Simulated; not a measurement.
# Phonons of GdZn

GdZn (space group Pm3̄m, No. 221), with a = 3.537 Å. The phonons were computed with PBEsol by linear response on a 4 × 4 × 4 mesh of wavevectors (a plane-wave cutoff of 420 eV and 12 × 12 × 12 k-points), at the computed lattice constants. The density of states beside it is slightly smoothed.

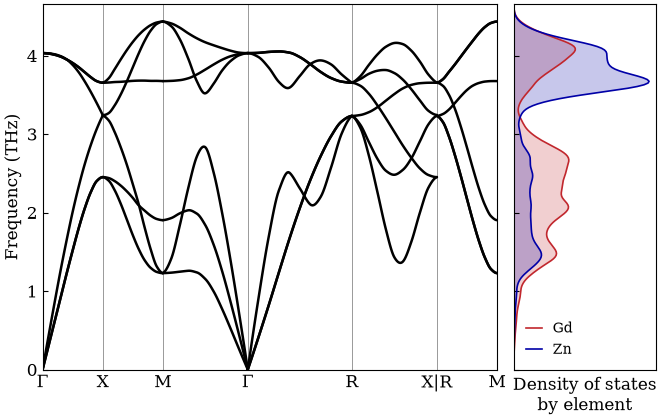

The primitive cell holds two atoms, which makes six branches: three acoustic ones and three optical ones. The top of the dispersion is 4.43 THz, reached at M. Half of the modes lie below 3.30 THz. Along Γ–X, for example, the two lowest branches coincide: they are the transverse acoustic pair, which reaches 2.45 THz at X. At 300 K the thermal energy kT corresponds to 6.25 THz; the harmonic heat capacity then reaches 98 % of the classical 3R per mole of atoms.

The run is spin-polarised and ferromagnetic; other magnetic orders weren't compared here.

The run (DFPT phonons, PBEsol, spin-polarised, GdZn, 2 atoms, k-mesh 12×12×12, cutoff 420 eV, q-mesh 4×4×4) took 5.1 min on 8 threads of Intel Xeon 6975P-C (Granite Rapids), shared host.
